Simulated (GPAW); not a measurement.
# KCl: which peaks come from the k-mesh?

Sylvite (KCl), space group Fm3̄m (No. 225); a = 6.293 Å. Two runs with PBE in GPAW differ in the mesh of k-points. The plot shows ε₂, with Lorentzian lines of 0.30 eV full width. The finer run also keeps more bands (57 against 39), which lie too high to show in the plot.

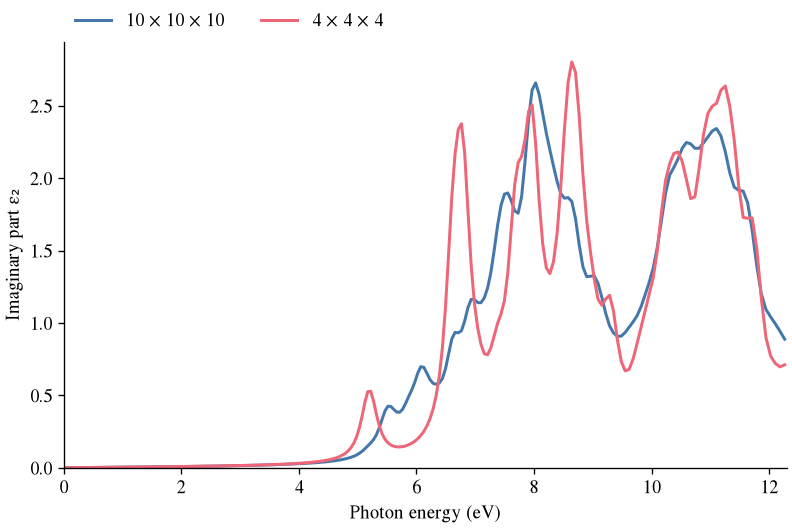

The two curves differ by up to 51 % of the tallest peak. The coarse mesh has peaks at 5.2, 6.7 and 8.7 eV where the fine one gives less than two thirds of the height. With few points each transition shows as a line of its own, so such peaks belong largely to the sampling, not to the crystal. The finer curve still shows ripples too, so it isn't settled either.

Unless a measurement is named, the values are calculated.

Measured cost of this study's runs, whether or not they are used above (GPAW, PBE, KCl, 2 atoms, cutoff 500 eV), all on 1 thread of Arm Neoverse V2, shared host:

| run | k-mesh | local-field cutoff | wall time |
| --- | --- | --- | --- |
| SCF | 6×6×6 | – | 4.6 s |
| states at fixed density | 10×10×10 | – | 95 s |
| dielectric function | 10×10×10 | 60 eV | 12 s |
| states at fixed density | 4×4×4 | – | 20 s |
| dielectric function | 4×4×4 | 60 eV | 3.4 s |

Each time is that of one step. Some steps read the files of earlier runs, which need not all be listed here.
